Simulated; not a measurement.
Geometry relaxation, with input and output: EuCd2 (part 1 of 3)

EuCd2 (disordered cell, 18 atoms in the cell), computed with DFT PBE, scalar-relativistic, plane waves, PAW, spin-polarised.

The structure derives from a Materials Project entry. It belongs to a series of runs on one base structure; here: atoms packed at random, overlaps relaxed. Figures and captions count atoms from 1; the log counts them from 0 in places.

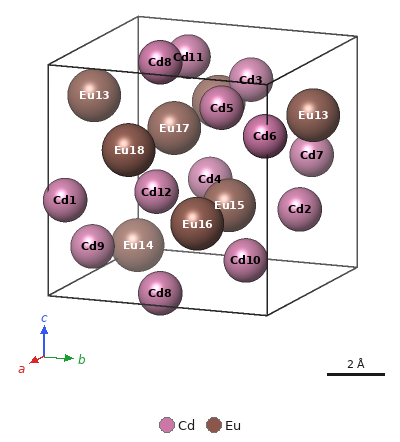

The starting structure (spheres-only view of the cell of the calculation, seen slightly off an axis; atoms are numbered from 1 in the order of the input). An atom can appear more than once, as a periodic image.

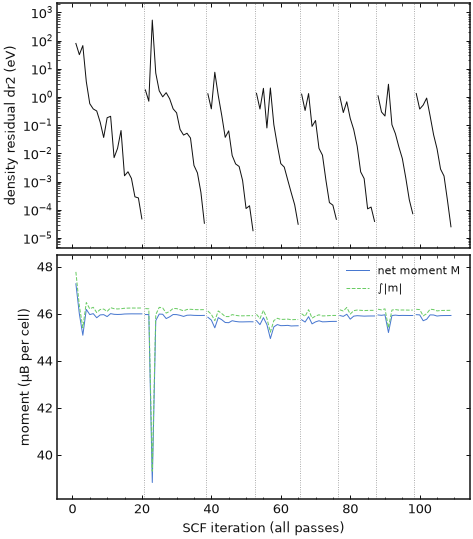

Convergence of the self-consistent field: density residual dr2 and magnetic moment against the SCF iteration. The dotted lines part the SCF passes of the relaxation: geometry steps, rejected trials and re-solves on a re-selected basis. The 8 passes take 11 to 20 iterations each, 109 in all. The net moment goes from 47.3 to 45.9 μB per cell, with excursions between 38.8 and 47.3 on the way.

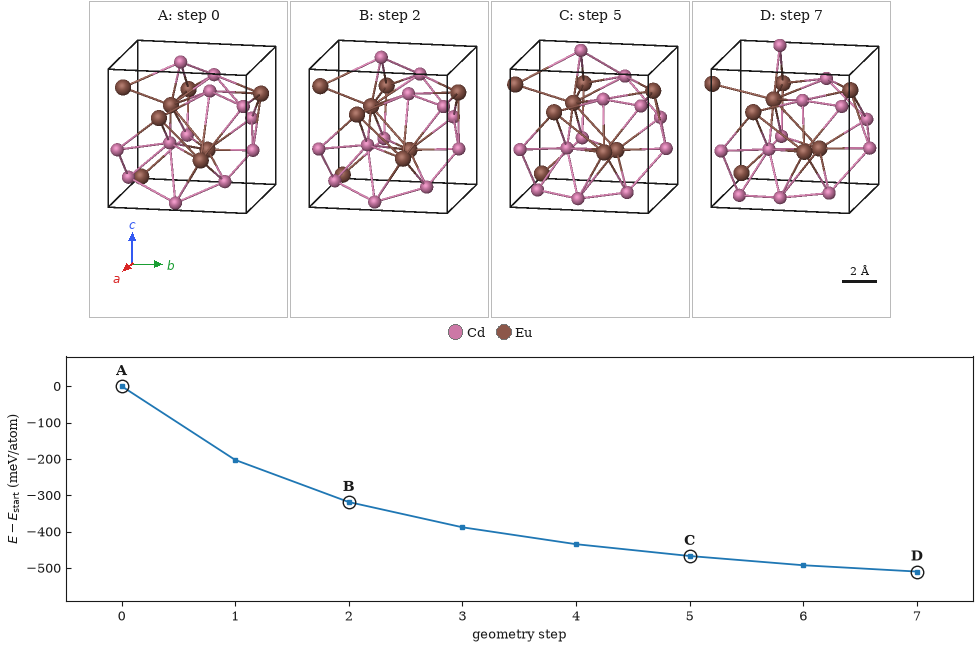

Frames of the relaxation (ball-and-stick view of the cell of the calculation, seen slightly off an axis) above the curves, on which the letters mark them (the first geometry is step 0 here and step 1 in the log).

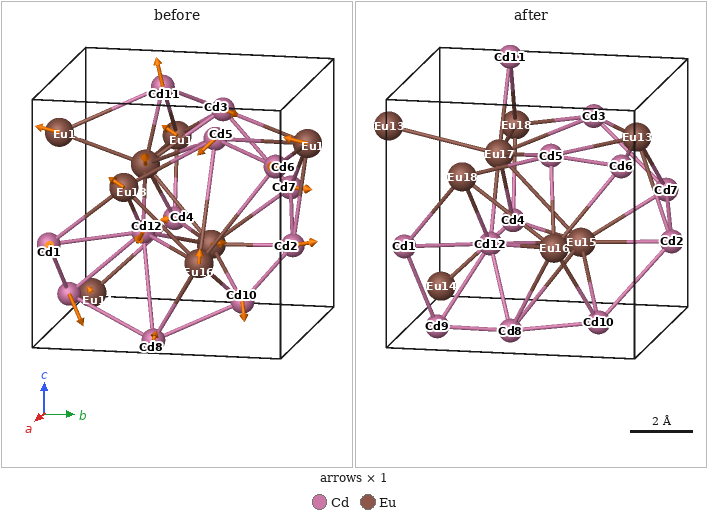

Before (left) and after (right) the relaxation, at one scale (ball-and-stick view of the cell of the calculation, seen slightly off an axis). The orange arrows give the displacements, at true length. Over 7 geometry steps the energy falls by 510 meV per atom. The largest force component goes from 2.9 to 0.29 eV/Å. Cd9 moves most: 1.16 Å. Largest moves by element: Cd 1.16 Å, Eu 0.84 Å. The lattice vectors keep their values. Distances before and after: Cd9–Eu18 5.314 → 3.681 Å, Cd9–Eu17 5.621 → 4.084 Å, Cd2–Cd12 4.387 → 2.925 Å, Cd11–Cd12 4.920 → 3.527 Å. New bonds form: Cd1–Cd2 (3.86 → 2.94 Å), Cd2–Cd12 (4.39 → 2.93 Å), Cd4–Cd11 (4.08 → 3.12 Å), Cd5–Eu17 (4.34 → 3.34 Å). Bonds break: Cd2–Cd10 (2.73 → 3.67 Å), Cd3–Cd11 (2.67 → 3.87 Å). Among the angles that change: Cd7–Cd3–Eu18 93.6° → 122.0°, Eu15–Cd11–Eu17 165.1° → 137.4°, Eu14–Cd11–Eu15 103.9° → 126.4°. (Atoms are counted from 1 in the order of the input.)

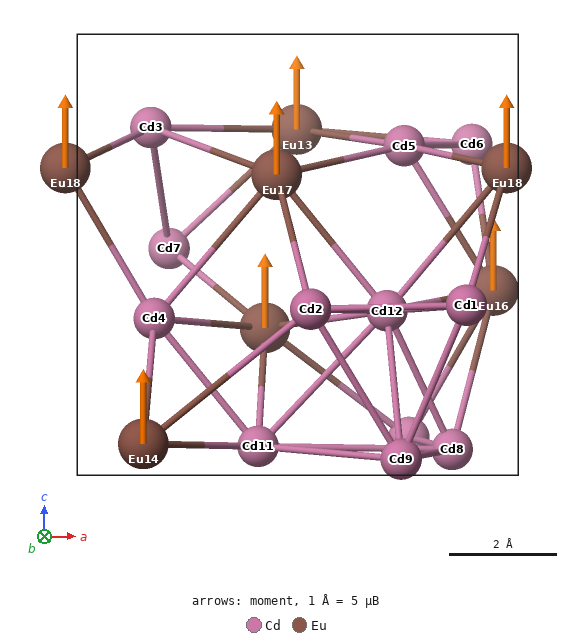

Magnetic moments of the sites as orange arrows (ball-and-stick view of the cell of the calculation, along the b axis; atoms are numbered from 1 in the order of the input); small moments hardly show. The run is collinear, so the axis drawn is arbitrary. Site moments: Eu14 (7.05 μB); Eu15 (7.01 μB); Eu13 (6.98 μB); Eu17 (6.96 μB); Eu18 (6.92 μB); Eu16 (6.88 μB); Cd7, Cd11 (0.09 μB), among others. They are counted near the atoms and needn't add up to the moment of the cell.

These pictures come from the run below.

### The input
```yaml
crystal:
  lattice:
    - [8.3121865959, 0.0, 0.0]
    - [0.0, 8.3121865959, 0.0]
    - [0.0, 0.0, 8.3121865959]
  atoms:
    - { symbol: Cd, position: [0.9380348363, 0.052366541, 0.405921497] }
    - { symbol: Cd, position: [0.4913930665, 0.9401931729, 0.348273819] }
    - { symbol: Cd, position: [0.1919211794, 0.5944190451, 0.8178946615] }
    - { symbol: Cd, position: [0.1483136781, 0.3902080946, 0.3610022918] }
    - { symbol: Cd, position: [0.7182675615, 0.6766397763, 0.813745172] }
    - { symbol: Cd, position: [0.943115584, 0.9676109685, 0.7616311322] }
    - { symbol: Cd, position: [0.1692934233, 0.8621747537, 0.5104213321] }
    - { symbol: Cd, position: [0.8734478632, 0.4604139997, 0.0239375522] }
    - { symbol: Cd, position: [0.7196522218, 0.0877665023, 0.1625390775] }
    - { symbol: Cd, position: [0.7113000056, 0.7843764511, 0.1600383335] }
    - { symbol: Cd, position: [0.4115617237, 0.3991711764, 0.9466654948] }
    - { symbol: Cd, position: [0.7496719843, 0.3926646348, 0.4324012665] }
    - { symbol: Eu, position: [0.4813639967, 0.997304016, 0.7591585425], spin: 7.55 }
    - { symbol: Eu, position: [0.1409950613, 0.0551358895, 0.0444655616], spin: 7.55 }
    - { symbol: Eu, position: [0.4630816088, 0.6057082702, 0.3314409328], spin: 7.55 }
    - { symbol: Eu, position: [0.9498032782, 0.660484409, 0.358429333], spin: 7.55 }
    - { symbol: Eu, position: [0.3835680002, 0.3227793902, 0.6249074586], spin: 7.55 }
    - { symbol: Eu, position: [0.0028325823, 0.3690570267, 0.6631876019], spin: 7.55 }
basis:
  ecutwfc: 420
kpoints:
  mp_grid: { grid: [1, 1, 1] }
hamiltonian:
  xc: pbe
scf:
  occupations: { method: gaussian, width: 0.1 }
  lower_state_search: "off"
  convergence: { dr2_threshold: 0.0001 }
output:
  forces: true
  stress: false
  eigenvalues: true
  populations: true
magnetization:
  spin_polarized: true
relax:
  adjacent_minimum: "off"
  f_tol: 0.3
  max_steps: 10
```

Run as:
```bash
dft run input.yaml --threads 8 --pin off --max-ram 14336MiB --backend cpu --events-out ev --progress --plain --runs-dir out
```

### What the program printed
```
Warning: scf.convergence.dr2_threshold = 1e-4 eV is looser than this run's default, which is 1e-7 eV or tighter. The error in the forces grows as the threshold's square root, so leave the key out unless less accurate forces are enough
Eu: projections on atomic orbitals take those of the free atom [Kr 4d10] 4f7 5s2 5p6 5d0 6s2, of charge +0.00 (hamiltonian.pseudopotentials.projection_atoms); the dataset's partial waves leave at most 1.0e-3 of an orbital's norm unspanned inside its sphere
Engine: dft, aarch64-unknown-linux-gnu
Pseudopotentials: kind: paw
Pseudopotential: Cd, paw, valence charge 20, recommended cutoff 420 eV (normal), Cd.paw
Pseudopotential: Eu, paw, valence charge 17, recommended cutoff 420 eV (normal), Eu.paw
Functional definition: PBE
  parameter kappa = 0.804
  parameter beta = 0.06672455060314922
  exchange = pbe_x(kappa = kappa, mu = beta*pi^2/3)
  correlation = pbe_c(beta = beta)
Crystal: 18 atoms, lattice volume = 574.309 Å³
Basis set: ecut = 420 eV, 11075 PW (Γ), exchange–correlation on 120×120×120 points (8 copies of the dense FFT grid, shifted against one another)
Bands: 233, of which v1, the nominal top of the filled ones, is band 171 counted from 1 (170 counted from 0)
Symmetry: 1 space group operations
Space group: P1 (ITA 1), of the structure as read, at distance tolerance 8.3e-5 Å
Magnetic group: BNS 1.1 (UNI 1), of the structure as read, at distance tolerance 8.3e-5 Å
k-points: 1
Non-local potential: Cd, projectors of the file, l = 0: 3, l = 1: 2, l = 2: 2, l = 3: 1
Non-local potential: Eu, projectors of the file, l = 0: 3, l = 1: 2, l = 2: 2, l = 3: 3
PAW form: soft (Blöchl's): semilocal exchange-correlation on the pseudo side does not see the compensation charge
PAW one-centre angular grid: Cd, 590 points (default); XC on 64 Gauss nodes
PAW one-centre angular grid: Eu, 590 points (default); XC on 64 Gauss nodes
Initial density: superposition of atomic densities (chi_scale 0.1, normalization cell)
Starting moments: Σ|m| = 45.3 μB on 6 of 18 sites
Initial wavefunctions: pseudopotential atomic-orbital guess
Functional: x = pbe(κ = 0.804, μ = 0.2195149727645171), c = pbe(β = 0.06672455060314922)
SCF iter   1: F=—  HF=-151644.277539 eV  |F-HF|=—  |Δ(HF+E_count)|=         —  Δρ=2.01e-1 (↑2.01e-1 ↓1.37e-1)  dr2=7.95e1  dr2_m=1.46e2  M=47.269 μB ∫|m|=47.773 μB  β_m=1.00  ethr=3.10e-3  ⟨swp⟩=6.0  Hψ=1591  notcnv=0  defer=2
preconditioner: auto → Kerker (q_TF=auto, 2.502 Å⁻¹)  [metal: Δε(μ)=0.073 eV  Ē_g=9.857 eV  σ=0.100 eV  W_gap=0.39  n_scr=146 (ndim 8)  ℏωp=23.7 eV  f_vac=0.045  D(μ)=22.45/eV (n_scr^D=178)]
spin=Collinear: Kerker preconditioning applied to the charge; magnetization (m = ρ↑ − ρ↓) channel mixes plain (no charge-response kernel on spin).
SCF iter   2: F=—  HF=-151611.249351 eV  |F-HF|=—  |Δ(HF+E_count)|=    3.30e1  Δρ=5.11e-2 (↑5.11e-2 ↓3.15e-2)  dr2=3.18e1  dr2_m=3.88e0  M=45.988 μB ∫|m|=46.322 μB  β_m=0.30  ethr=3.10e-3  ⟨swp⟩=4.5  Hψ=1057  notcnv=0  defer=61
SCF iter   3: F=—  HF=-151631.416705 eV  |F-HF|=—  |Δ(HF+E_count)|=    2.02e1  Δρ=4.88e-2 (↑4.88e-2 ↓4.42e-2)  dr2=6.68e1  dr2_m=1.40e0  M=45.081 μB ∫|m|=45.406 μB  β_m=0.30  ethr=3.10e-3  ⟨swp⟩=7.0  Hψ=1260  notcnv=0  defer=65
SCF iter   4: F=—  HF=-151639.371113 eV  |F-HF|=—  |Δ(HF+E_count)|=    7.95e0  Δρ=3.48e-2 (↑3.48e-2 ↓2.74e-2)  dr2=3.52e0  dr2_m=4.93e0  M=46.180 μB ∫|m|=46.473 μB  β_m=1.00  ethr=3.10e-3  ⟨swp⟩=5.0  Hψ=937  notcnv=0  defer=72
SCF iter   5: F=—  HF=-151640.765885 eV  |F-HF|=—  |Δ(HF+E_count)|=    1.39e0  Δρ=8.34e-3 (↑8.34e-3 ↓3.63e-3)  dr2=5.82e-1  dr2_m=1.04e-1  M=45.959 μB ∫|m|=46.203 μB  β_m=0.30  ethr=1.03e-3  ⟨swp⟩=5.5  Hψ=903  notcnv=0  defer=66
SCF iter   6: F=—  HF=-151644.567072 eV  |F-HF|=—  |Δ(HF+E_count)|=    3.80e0  Δρ=5.82e-3 (↑5.82e-3 ↓2.21e-3)  dr2=3.79e-1  dr2_m=3.80e-2  M=45.999 μB ∫|m|=46.268 μB  β_m=0.30  ethr=1.70e-4  ⟨swp⟩=4.5  Hψ=913  notcnv=0  defer=66
SCF iter   7: F=—  HF=-151646.555587 eV  |F-HF|=—  |Δ(HF+E_count)|=    1.99e0  Δρ=7.20e-3 (↑7.20e-3 ↓1.81e-3)  dr2=3.21e-1  dr2_m=8.78e-2  M=45.825 μB ∫|m|=46.045 μB  β_m=0.30  ethr=1.11e-4  ⟨swp⟩=3.5  Hψ=1038  notcnv=0  defer=69
SCF iter   8: F=—  HF=-151647.516463 eV  |F-HF|=—  |Δ(HF+E_count)|=   9.61e-1  Δρ=4.02e-3 (↑4.02e-3 ↓1.49e-3)  dr2=1.28e-1  dr2_m=2.86e-2  M=45.945 μB ∫|m|=46.176 μB  β_m=0.30  ethr=9.39e-5  ⟨swp⟩=6.5  Hψ=819  notcnv=0  defer=70
SCF iter   9: F=—  HF=-151647.981493 eV  |F-HF|=—  |Δ(HF+E_count)|=   4.65e-1  Δρ=1.62e-3 (↑1.62e-3 ↓1.40e-3)  dr2=3.70e-2  dr2_m=7.49e-3  M=45.957 μB ∫|m|=46.193 μB  β_m=0.30  ethr=3.73e-5  ⟨swp⟩=4.5  Hψ=780  notcnv=0  defer=68
SCF iter  10: F=—  HF=-151648.207627 eV  |F-HF|=—  |Δ(HF+E_count)|=   2.26e-1  Δρ=5.56e-3 (↑5.56e-3 ↓1.11e-3)  dr2=1.85e-1  dr2_m=5.08e-2  M=45.874 μB ∫|m|=46.092 μB  β_m=0.30  ethr=1.08e-5  ⟨swp⟩=3.5  Hψ=742  notcnv=0  defer=67
Mixer restart at iter 10: flushing history
spin-set hold released at iteration 10 (site moments contracting): the magnetisation degrees of freedom join the quasi-Newton model from the next iteration; the mixer history was flushed
SCF iter  11: F=—  HF=-151648.319896 eV  |F-HF|=—  |Δ(HF+E_count)|=   1.12e-1  Δρ=5.48e-3 (↑5.48e-3 ↓9.98e-4)  dr2=2.08e-1  dr2_m=3.73e-2  M=46.000 μB ∫|m|=46.252 μB  β_m=0.29  ethr=1.08e-5  ⟨swp⟩=6.0  Hψ=834  notcnv=0  defer=67
SCF iter  12: F=—  HF=-151648.332576 eV  |F-HF|=—  |Δ(HF+E_count)|=   1.27e-2  Δρ=8.58e-4 (↑8.35e-4 ↓8.58e-4)  dr2=7.12e-3  dr2_m=2.55e-3  M=45.971 μB ∫|m|=46.210 μB  β_m=0.15  ethr=1.08e-5  ⟨swp⟩=4.5  Hψ=858  notcnv=0  defer=67
preconditioner: auto → Resta (q_TF=auto, 2.502 Å⁻¹)  ε∞=5.4  [insulator: Δε(μ)=0.208 eV  Ē_g=11.306 eV  σ=0.100 eV  W_gap=0.86  n_scr=146 (ndim 8)  ℏωp=23.7 eV  f_vac=0.044  D(μ)=6.09/eV (n_scr^D=26)  ε∞_Penn≈5.4]
spin=Collinear: Resta preconditioning applied to the charge; magnetization (m = ρ↑ − ρ↓) channel mixes plain (no charge-response kernel on spin).
SCF iter  13: F=—  HF=-151648.370265 eV  |F-HF|=—  |Δ(HF+E_count)|=   3.77e-2  Δρ=1.70e-3 (↑1.70e-3 ↓6.66e-4)  dr2=1.52e-2  dr2_m=6.42e-3  M=45.964 μB ∫|m|=46.198 μB  β_m=0.29  ethr=2.08e-6  ⟨swp⟩=2.0  Hψ=730  notcnv=0  defer=67
SCF iter  14: F=—  HF=-151648.406490 eV  |F-HF|=—  |Δ(HF+E_count)|=   3.62e-2  Δρ=3.12e-3 (↑3.12e-3 ↓3.46e-4)  dr2=6.52e-2  dr2_m=1.40e-2  M=45.969 μB ∫|m|=46.209 μB  β_m=0.24  ethr=2.08e-6  ⟨swp⟩=4.0  Hψ=724  notcnv=0  defer=67  recentre
SCF iter  15: F=—  HF=-151648.403306 eV  |F-HF|=—  |Δ(HF+E_count)|=   3.18e-3  Δρ=4.31e-4 (↑4.31e-4 ↓3.31e-4)  dr2=1.62e-3  dr2_m=6.38e-4  M=45.984 μB ∫|m|=46.228 μB  β_m=0.33  ethr=2.08e-6  ⟨swp⟩=2.0  Hψ=751  notcnv=0  defer=67
SCF iter  16: F=—  HF=-151648.404289 eV  |F-HF|=—  |Δ(HF+E_count)|=   9.83e-4  Δρ=5.22e-4 (↑5.22e-4 ↓1.98e-4)  dr2=2.25e-3  dr2_m=4.42e-4  M=45.988 μB ∫|m|=46.234 μB  β_m=0.33  ethr=4.74e-7  ⟨swp⟩=2.5  Hψ=697  notcnv=0  defer=67
SCF iter  17: F=—  HF=-151648.404411 eV  |F-HF|=—  |Δ(HF+E_count)|=   1.23e-4  Δρ=3.86e-4 (↑3.86e-4 ↓1.00e-4)  dr2=1.30e-3  dr2_m=1.93e-4  M=45.991 μB ∫|m|=46.238 μB  β_m=0.38  ethr=4.74e-7  ⟨swp⟩=2.0  Hψ=538  notcnv=0  defer=67
SCF iter  18: F=—  HF=-151648.404437 eV  |F-HF|=—  |Δ(HF+E_count)|=   2.56e-5  Δρ=1.82e-4 (↑1.82e-4 ↓4.04e-5)  dr2=2.91e-4  dr2_m=4.19e-5  M=45.990 μB ∫|m|=46.237 μB  β_m=0.33  ethr=3.80e-7  ⟨swp⟩=2.0  Hψ=452  notcnv=0  defer=67
SCF iter  19: F=—  HF=-151648.404454 eV  |F-HF|=—  |Δ(HF+E_count)|=   1.74e-5  Δρ=1.73e-4 (↑1.73e-4 ↓3.54e-5)  dr2=2.66e-4  dr2_m=3.61e-5  M=45.990 μB ∫|m|=46.238 μB  β_m=0.39  ethr=8.50e-8  ⟨swp⟩=2.0  Hψ=442  notcnv=0  defer=67
SCF iter  20: F=-151648.404442 eV  HF=-151648.404456 eV  |F-HF|=1.39e-5  |Δ(HF+E_count)|=   1.51e-6  Δρ=5.90e-5 (↑5.90e-5 ↓3.08e-5)  dr2=4.79e-5  dr2_m=3.68e-6  M=45.990 μB ∫|m|=46.239 μB  ethr=2.92e-8  ⟨swp⟩=11.5  Hψ=2451  notcnv=0
SCF 1 converged in 20 iterations: F = -151648.404442 eV  dr2 = 4.79e-5
  greatest PAW one-centre occupation: 1.001 electrons in one spin orbital (limit 2), on the Eu atom at site 16 (counted from 0), in its partial waves of l = 0
relax step   1: F+E_penalty+E_count = -151648.40444170 eV  Δ(F+E_penalty+E_count) = +0.000e0 eV  max|allowed force component| = 2.859e0 eV/Å  Δτ_max = 0.0000 Å  (20 SCF iters, accepted)
Initial density: handed on by an earlier stage of this run
Starting moments: Σ|m| = 45.3 μB on 6 of 18 sites; this step starts from the density that it was given
Initial wavefunctions: those handed on with the density
iter 1 solved again at ethr=5.27e-4 eV; its pass at ethr=3.10e-3 eV (dr2=1.80e0 eV) is discarded
```

Cost: the PBE relaxation behind this (18 atoms in its input) took 39 s (wall time) on 8 threads of Arm Neoverse V2, with a peak memory of 1.1 GiB. The host was shared, so the time is rough. The program was a development build.
